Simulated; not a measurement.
# As3Ir: from the listed structure to its properties, part 2 of 2

Aim: for As3Ir, find the equilibrium cell and see whether it has a gap, which orbitals make up the states near it and how charge is shared.

DFT PBEsol, scalar-relativistic, plane waves, PAW.

## Step 4: Bands, states and charges

input.yaml

```yaml
crystal:
  lattice:
    - [-4.2419772726, 4.2419772726, 4.2419772726]
    - [4.2419772726, -4.2419772726, 4.2419772726]
    - [4.2419772726, 4.2419772726, -4.2419772726]
  atoms:
    - { symbol: As, position: [0.4939890194, 0.1459952289, 0.3479937905] }
    - { symbol: As, position: [0.7980014383, 0.1459952289, 0.6520062095] }
    - { symbol: As, position: [0.5060109806, 0.8540047711, 0.6520062095] }
    - { symbol: As, position: [0.2019985617, 0.8540047711, 0.3479937905] }
    - { symbol: As, position: [0.3479937905, 0.4939890194, 0.1459952289] }
    - { symbol: As, position: [0.6520062095, 0.7980014383, 0.1459952289] }
    - { symbol: As, position: [0.6520062095, 0.5060109806, 0.8540047711] }
    - { symbol: As, position: [0.3479937905, 0.2019985617, 0.8540047711] }
    - { symbol: As, position: [0.1459952289, 0.3479937905, 0.4939890194] }
    - { symbol: As, position: [0.1459952289, 0.6520062095, 0.7980014383] }
    - { symbol: As, position: [0.8540047711, 0.6520062095, 0.5060109806] }
    - { symbol: As, position: [0.8540047711, 0.3479937905, 0.2019985617] }
    - { symbol: Ir, position: [0.5, 0.5, 0.5] }
    - { symbol: Ir, position: [0.0, 0.0, 0.5] }
    - { symbol: Ir, position: [0.5, 0.0, 0.0] }
    - { symbol: Ir, position: [0.0, 0.5, 0.0] }
basis:
  ecutwfc: 420
kpoints:
  mp_grid: { grid: [6, 6, 6] }
  band_path:
    path:
      - [[0.0, 0.0, 0.0], [0.5, -0.5, 0.5], [0.0, 0.0, 0.5], [0.0, 0.0, 0.0], [0.25, 0.25, 0.25], [0.5, -0.5, 0.5]]
      - [[0.25, 0.25, 0.25], [0.0, 0.0, 0.5]]
    npoints: 10
hamiltonian:
  xc: pbesol
scf:
  occupations: { method: gaussian, width: 0.01 }
  n_extra_bands: 40
output:
  forces: true
  stress: true
  eigenvalues: true
  populations: true
  dos: { projected: true, de: 0.02, nscf_kmesh: { grid: [9, 9, 9] } }
  bader: false
  write_density: true
  write_potential: true
  elf: true
  volumetric_format: npy
```

Command:

```
$ dft run input.yaml --threads 4 --pin off --max-ram 10240MiB --backend cpu --events-out ev --progress --plain --runs-dir out
```

The log of the run:

```text
Warning: RAYON_NUM_THREADS=4 ignored (pool sized by the plan → 4); use --threads N
scf.n_extra_bands = 40 over 124 filled bands (N_el = 248.0): the run solves 164 bands
Engine: dft, x86_64-unknown-linux-gnu
Pseudopotentials: kind: paw
Pseudopotential: As, paw, valence charge 15, recommended cutoff 420 eV (normal), As.paw
Pseudopotential: Ir, paw, valence charge 17, recommended cutoff 420 eV (normal), Ir.paw
Functional definition: PBEsol
  exchange = pbesol_x
  correlation = pbesol_c
Crystal: 16 atoms, lattice volume = 305.327 Å³
Basis set: ecut = 420 eV, 5979 PW (Γ), exchange–correlation on 100×100×100 points (8 copies of the dense FFT grid, shifted against one another)
Bands: 164, of which v1, the nominal top of the filled ones, is band 124 counted from 1 (123 counted from 0)
Symmetry: 24 space group operations
Space group: Im-3 (ITA 204), of the structure as read, at distance tolerance 6.7e-5 Å
k-points: 18 of 216
Non-local potential: As, projectors of the file, l = 0: 2, l = 1: 2, l = 2: 3, l = 3: 1
Non-local potential: Ir, projectors of the file, l = 0: 3, l = 1: 2, l = 2: 2, l = 3: 1
PAW form: soft (Blöchl's): semilocal exchange-correlation on the pseudo side does not see the compensation charge
PAW frozen core: As, regenerated for the run's functional, and the local potential with it (the file was generated under x = pbe(κ = 0.804, μ = 0.2195149727645171), c = pbe(β = 0.06672455060314922))
PAW frozen core: Ir, regenerated for the run's functional, and the local potential with it (the file was generated under x = pbe(κ = 0.804, μ = 0.2195149727645171), c = pbe(β = 0.06672455060314922))
PAW one-centre angular grid: As, 590 points (default); XC on 64 Gauss nodes
PAW one-centre angular grid: Ir, 590 points (default); XC on 64 Gauss nodes
Initial density: superposition of atomic densities (neutral atoms: chi_scale 0, normalization atom), corrected by the library's trained network
Initial wavefunctions: pseudopotential atomic-orbital guess
Functional: x = pbesol(κ = 0.804, μ = 0.12345679012345678), c = pbesol(β = 0.046)
SCF iter   1: F=—  HF=-104959.317331 eV  |F-HF|=—  |Δ(HF+E_count)|=         —  Δρ=3.03e-3  dr2=2.67e-2  ethr=1.77e-3  ⟨swp⟩=6.0  Hψ=10868  notcnv=0  defer=20
preconditioner: auto → Resta (q_TF=auto, 2.635 Å⁻¹)  ε∞=4.5  [insulator: Δε(μ)=0.186 eV  Ē_g=11.123 eV  σ=0.010 eV  W_gap=1.00  n_scr=86 (ndim 8)  ℏωp=20.8 eV  f_vac=0.056  D(μ)=0.00/eV (n_scr^D=0)  ε∞_Penn≈4.5]
SCF iter   2: F=—  HF=-104959.314192 eV  |F-HF|=—  |Δ(HF+E_count)|=   3.14e-3  Δρ=1.48e-3  dr2=5.08e-3  ethr=1.08e-5  ⟨swp⟩=2.1  Hψ=5144  notcnv=0  defer=606
SCF iter   3: F=—  HF=-104959.314294 eV  |F-HF|=—  |Δ(HF+E_count)|=   1.02e-4  Δρ=8.02e-4  dr2=1.64e-3  ethr=2.05e-6  ⟨swp⟩=2.0  Hψ=3067  notcnv=0  defer=606
SCF iter   4: F=—  HF=-104959.314512 eV  |F-HF|=—  |Δ(HF+E_count)|=   2.19e-4  Δρ=2.55e-4  dr2=3.23e-4  ethr=6.63e-7  ⟨swp⟩=2.1  Hψ=3370  notcnv=0  defer=606
SCF iter   5: F=—  HF=-104959.314425 eV  |F-HF|=—  |Δ(HF+E_count)|=   8.71e-5  Δρ=8.70e-5  dr2=2.01e-5  ethr=1.30e-7  ⟨swp⟩=2.0  Hψ=4290  notcnv=0  defer=606
SCF iter   6: F=—  HF=-104959.314329 eV  |F-HF|=—  |Δ(HF+E_count)|=   9.64e-5  Δρ=1.46e-5  dr2=1.43e-6  ethr=8.11e-9  ⟨swp⟩=2.0  Hψ=3210  notcnv=0  defer=606
SCF iter   7: F=—  HF=-104959.314332 eV  |F-HF|=—  |Δ(HF+E_count)|=   2.92e-6  Δρ=5.61e-6  dr2=2.91e-7  ethr=5.77e-10  ⟨swp⟩=2.1  Hψ=3209  notcnv=0  defer=606
SCF iter   8: F=-104959.314333 eV  HF=-104959.314333 eV  |F-HF|=7.50e-8  |Δ(HF+E_count)|=   1.04e-6  Δρ=1.85e-6  dr2=2.12e-8  ethr=4.03e-11  ⟨swp⟩=13.8  Hψ=21440  notcnv=0
SCF 1 converged in 8 iterations: F = -104959.314333 eV  dr2 = 2.12e-8
NSCF: frozen V_eff on 62 k-points
NSCF: frozen V_eff on 45 k-points
SCF converged after 8 iterations
Free energy (F): -104959.314333 eV
Harris-Foulkes:  -104959.314333 eV  (|F-HF|=7.50e-8)
Internal energy: -104959.314333 eV  (E = F + TS)
E sigma→0 (E₀):  -104959.314333 eV
Fermi energy:    14.058294 eV
--- Per-component energies (eV) ---
  E_band       = -3432.418609
  E_kinetic    = 3742.482841
  E_local      = -27156.475582  (includes V_loc(G=0)·N_el)
  E_nonlocal   = -7706.135683
  E_hartree    = 14015.035768
  E_xc         = -2015.778959
  E_vxc        = -2157.636748  (∫ρ·V_xc dr)
  E_paw        = -57882.954463  (= ΣΔE_a)
  E_vpaw       = 1815.270484  (= ΣTr[D̂ρ^β])
  E_aug_tail   = 0.000302  (compensation charges beyond the density's cutoff)
  E_ewald      = -27968.146840
  E_core_change = 12.658283  (= ΣΔE_core)
  E_smearing   = -0.000000  (= −TS)
  E_closure    = 0.000000  (closes the sum)
  Σ components = -104959.314333   (vs F -104959.314333, Δ=0.00e0)
--- Forces (eV/Å), atoms counted from 1 ---
  atom   1  As    -0.00000000    -0.00215355    -0.00024607
  atom   2  As     0.00000000     0.00215355    -0.00024607
  atom   3  As     0.00000000     0.00215355     0.00024607
  atom   4  As    -0.00000000    -0.00215355     0.00024607
  atom   5  As    -0.00024607    -0.00000000    -0.00215355
  atom   6  As    -0.00024607     0.00000000     0.00215355
  atom   7  As     0.00024607     0.00000000     0.00215355
  atom   8  As     0.00024607     0.00000000    -0.00215355
  atom   9  As    -0.00215355    -0.00024607     0.00000000
  atom  10  As     0.00215355    -0.00024607     0.00000000
  atom  11  As     0.00215355     0.00024607     0.00000000
  atom  12  As    -0.00215355     0.00024607     0.00000000
  atom  13  Ir    -0.00000000    -0.00000000    -0.00000000
  atom  14  Ir    -0.00000000    -0.00000000     0.00000000
  atom  15  Ir     0.00000000    -0.00000000     0.00000000
  atom  16  Ir     0.00000000     0.00000000    -0.00000000
  max |Σ_I F_I| component: 2.60e-18 eV/Å
--- Stress (GPa, compression-positive) ---
        0.002411      -0.000000       0.000000
       -0.000000       0.002411      -0.000000
        0.000000       0.000000       0.002411
  P = ⅓ Tr σ = 0.0024 GPa (0.024 kbar)
--- Band table (eV; the first three rows and the last of 18) ---
  k-point 0: bands = ["-78.8962", "-78.8961", "-78.8961", "-78.8961", "-35.8519", "-35.8519", "-35.8519", "-35.8506", "-35.8506", "-35.8506", "-35.8491", "-35.8491", "-35.6924", "-35.6924", "-35.6924", "-35.6907", "-22.6247", "-22.6247", "-22.6211", "-22.5870", "-22.5870", "-22.5870", "-22.5866", "-22.5866", "-22.5834", "-22.5586", "-22.5586", "-22.5586", "-22.5561", "-22.5561", "-22.5561", "-22.5434", "-22.5434", "-22.5434", "-22.5264", "-22.5264", "-22.5264", "-22.5196", "-22.5196", "-22.5196", "-22.5179", "-22.5179", "-22.5179", "-22.5045", "-22.5045", "-22.5045", "-22.5027", "-22.5027", "-22.4999", "-22.4999", "-22.4999", "-22.4996", "-22.4851", "-22.4851", "-22.4846", "-22.4846", "-22.4846", "-22.4840", "-22.4840", "-22.4840", "-22.4832", "-22.4791", "-22.4791", "-22.4791", "-22.4709", "-22.4677", "-22.4677", "-22.4597", "-22.4597", "-22.4597", "-22.4551", "-22.4551", "-22.4551", "-22.4511", "-22.4511", "-22.4511", "-1.2867", "0.4906", "0.4906", "2.0864", "2.0864", "2.0864", "2.4318", "2.4318", "2.4318", "3.0395", "3.0395", "3.0395", "6.8616", "6.8616", "7.1769", "7.5375", "7.5375", "7.5375", "8.2731", "8.2731", "8.2731", "8.3684", "9.2332", "9.2332", "9.2332", "9.5520", "9.5520", "10.1810", "10.1810", "10.1810", "10.5119", "10.5119", "10.5119", "10.8215", "10.8215", "10.8215", "10.9245", "10.9245", "10.9245", "11.3608", "11.3608", "11.3608", "12.1309", "12.1309", "12.4279", "12.4279", "12.5781", "13.9767", "14.1405", "14.1405", "14.1405", "14.6908", "14.6908", "14.6908", "14.7272", "14.7272", "16.6371", "16.6371", "16.6371", "17.1503", "17.1503", "17.1503", "18.1480", "18.5922", "18.5922", "18.5922", "19.0483", "19.0483", "19.0483", "19.4674", "19.4674", "19.4674", "20.5694", "20.6754", "20.6754", "20.6987", "20.6987", "20.6987", "21.0596", "21.0596", "21.0596", "22.5426", "22.5426", "22.5426", "23.4315", "23.4315", "23.4315", "23.4385"]
[... 3 lines left out ...]
--- Löwdin populations: 16 sites ---
  site symbol       q [e]
     0     As     15.0303
     1     As     15.0303
     2     As     15.0303
     3     As     15.0303
     4     As     15.0303
     5     As     15.0303
     6     As     15.0303
     7     As     15.0303
     8     As     15.0303
     9     As     15.0303
    10     As     15.0303
    11     As     15.0303
    12     Ir     16.6480
    13     Ir     16.6480
    14     Ir     16.6480
    15     Ir     16.6480
  spilling = 0.004213 (of n_electrons = 248.000000)
```

It took 2.1 min on 4 threads of Intel Xeon at 2.50GHz (Skylake/Cascade Lake), shared host; peak memory 2.4 GiB.

Site by site:

| atom | Löwdin electrons |
| --- | --- |
| As1 | 15.03 |
| As2 | 15.03 |
| As3 | 15.03 |
| As4 | 15.03 |
| As5 | 15.03 |
| As6 | 15.03 |
| As7 | 15.03 |
| As8 | 15.03 |
| As9 | 15.03 |
| As10 | 15.03 |
| As11 | 15.03 |
| As12 | 15.03 |
| Ir13 | 16.65 |
| Ir14 | 16.65 |
| Ir15 | 16.65 |
| Ir16 | 16.65 |

The Löwdin counts miss 1.04 of the 248 electrons, which the atomic orbitals do not span, so they are no charges.

From bands.tsv, the levels nearest the gap at the path's corners, in eV from the valence-band top:

```
point  band 121  band 122  band 123  band 124  band 125  band 126  band 127  band 128
    Γ     -1.55     -1.55     -1.40      0.00      0.16      0.16      0.16      0.71
    H     -2.59     -2.20     -2.20     -2.20      0.76      0.76      0.76      1.23
    N     -1.87     -1.72     -1.47     -1.38      0.49      0.65      0.98      1.04
    Γ     -1.55     -1.55     -1.40      0.00      0.16      0.16      0.16      0.71
    P     -1.59     -1.59     -1.59     -1.20      0.30      1.22      1.22      1.22
    H     -2.59     -2.20     -2.20     -2.20      0.76      0.76      0.76      1.23
    P     -1.59     -1.59     -1.59     -1.20      0.30      1.22      1.22      1.22
    N     -1.87     -1.72     -1.47     -1.38      0.49      0.65      0.98      1.04
```

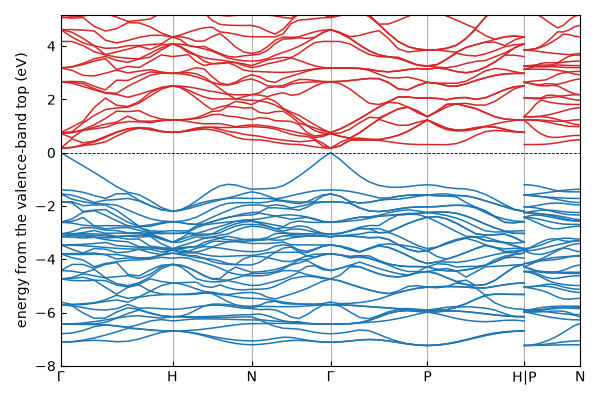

Bands along the path; filled bands blue, empty bands red. Deeper bands lie below the window drawn.

States per cell in windows of 1 eV, from dos.tsv and pdos.tsv (zero at the valence-band top):

```csv
from,to,total,As 4s,As 4p,Ir 5d
-8,-7,2.70,0.07,2.04,0.44
-7,-6,8.87,0.32,5.43,2.55
-6,-5,11.66,0.27,6.39,4.66
-5,-4,10.95,0.51,5.16,4.93
-4,-3,15.59,0.59,5.01,9.52
-3,-2,13.95,0.41,6.95,6.14
-2,-1,8.10,0.14,5.38,2.28
-1,0,0.16,0.01,0.12,0.02
0,1,6.72,1.13,3.31,1.85
1,2,8.65,0.99,5.12,1.84
2,3,8.54,0.55,5.85,1.28
3,4,10.07,0.33,7.34,1.11
4,5,6.23,0.16,3.32,0.61
5,6,7.22,0.12,2.36,0.41
```

Below -8 eV lie 176 or so more states.

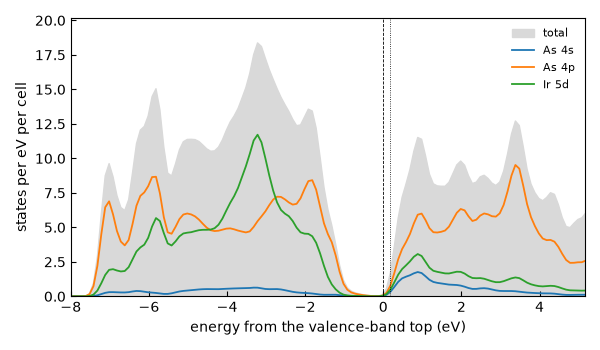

Total and projected density of states, smoothed over about 0.40 eV. The dotted line marks the lowest empty level found on the path.

Axes a, b and c in the maps are those of this run's conventional cell (a, b, c = 8.484, 8.484, 8.484 Å).

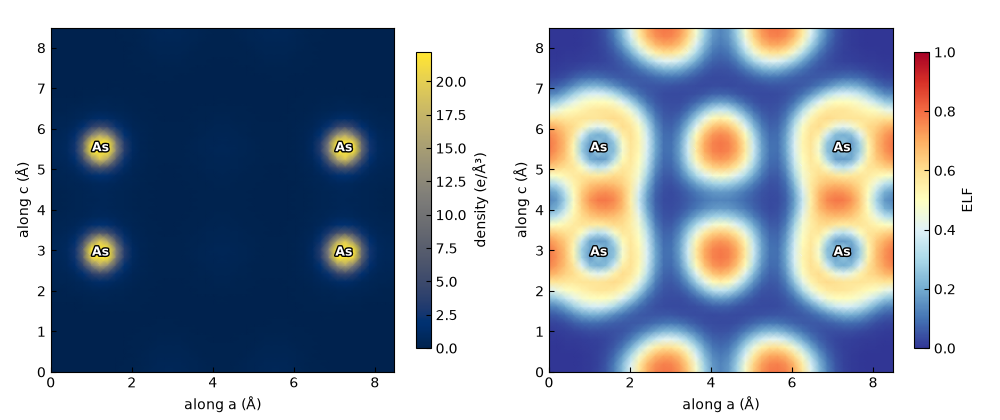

Density (left) and ELF (right) in a lattice plane of the grid's cell (edges 8.48 and 8.48 Å, at 0.000 of the third edge), which holds As. Only atoms in the plane are labelled; the density scale stops at 22.21 e/Å³. Both are smooth fields of the valence electrons: close to the nuclei they are not physical.

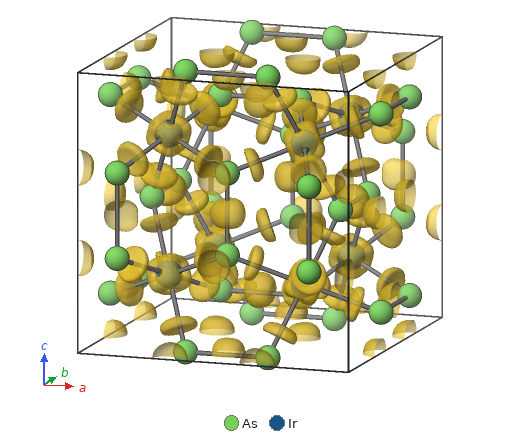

Surface of ELF = 0.65, drawn in one cell.

Maxima of ELF outside the ion cores: 0.78 on the As–As line, 1.2 Å from As; 0.71 on the As–Ir line, 0.9 Å from As.

## Step 5: What came out

The summary covers parts 1 to 2. Changes of volume or cell count from the first structure of part 1.

| quantity | value |
| --- | --- |
| relaxed cell (conventional) | a = 8.484 Å, b = 8.484 Å, c = 8.484 Å, α = 90.00°, β = 90.00°, γ = 90.00° |
| space group (0.01 Å) | Im-3 (No. 204) |
| volume | 19.08 Å³/atom |
| formation energy (elements from runs with the same settings, not shown) | -0.43 eV/atom |
| gap | 0.16 eV, direct on the path |

**Reading.** The relaxed volume is 0.6 % larger than at the start. A measured lattice constant a of As3Ir is 8.4697 Å (powder; “Superconductivity in alkaline earth metal-filled skutterudites BaxIr4X12 (X = As, P)”, 2017, arxiv:1708.05166); the calculated 8.484 Å misses it by +0.2 %. That is the cell relaxed with PBEsol, without thermal expansion or zero-point motion. It has a gap of 0.16 eV, with the valence top at Γ and the conduction bottom at Γ on the path. Of the projected weight, the top eV of the valence band is As 4p (78 %), and the lowest eV of the conduction band As 4p (53 %) and Ir 5d (28 %). Spin-orbit coupling is left out, which matters for the bands of Ir.
